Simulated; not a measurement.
# KIn₅S₈: crystal structure

KIn₅S₈ (space group C2/m, No. 12), with a = 18.983 Å, b = 3.848 Å, c = 9.198 Å and β = 103.2°. Cell and atoms were relaxed with PBEsol.

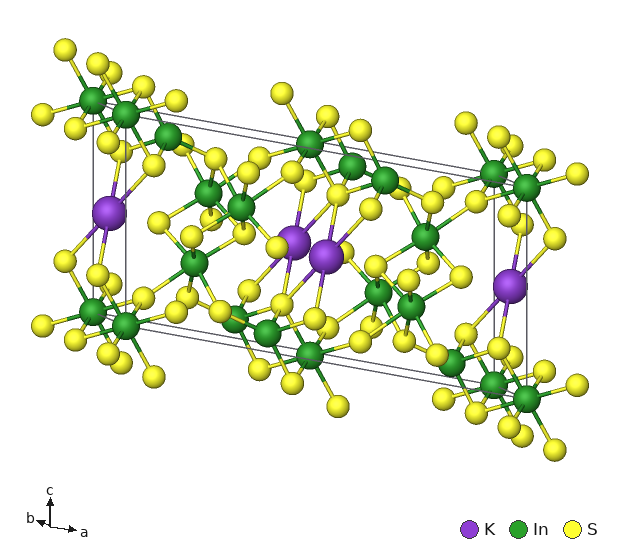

Thin lines mark the conventional cell. Atoms beyond the cell are drawn where they complete the neighbours of those inside.

Each K has four S neighbours, 3.27 Å away. Of the 10 In atoms in the cell, 6 have six S neighbours, 2.56–2.73 Å away, at the corners of a distorted octahedron. The other 4 have four S neighbours, 2.44–2.54 Å away. Taken together, the bonds run through the whole crystal in three dimensions.

The conventional cell holds 2 formula units in 654.2 Å³, which makes a density of 4.42 g/cm³. The structure is taken as given: this run doesn't tell whether it is the form that the compound takes at room conditions.

Run time: 95 s on 4 threads of Arm Neoverse V2, shared host (cell relaxation, PBEsol, KIn5S8, 14 atoms, k-mesh 7×7×3, cutoff 420 eV).
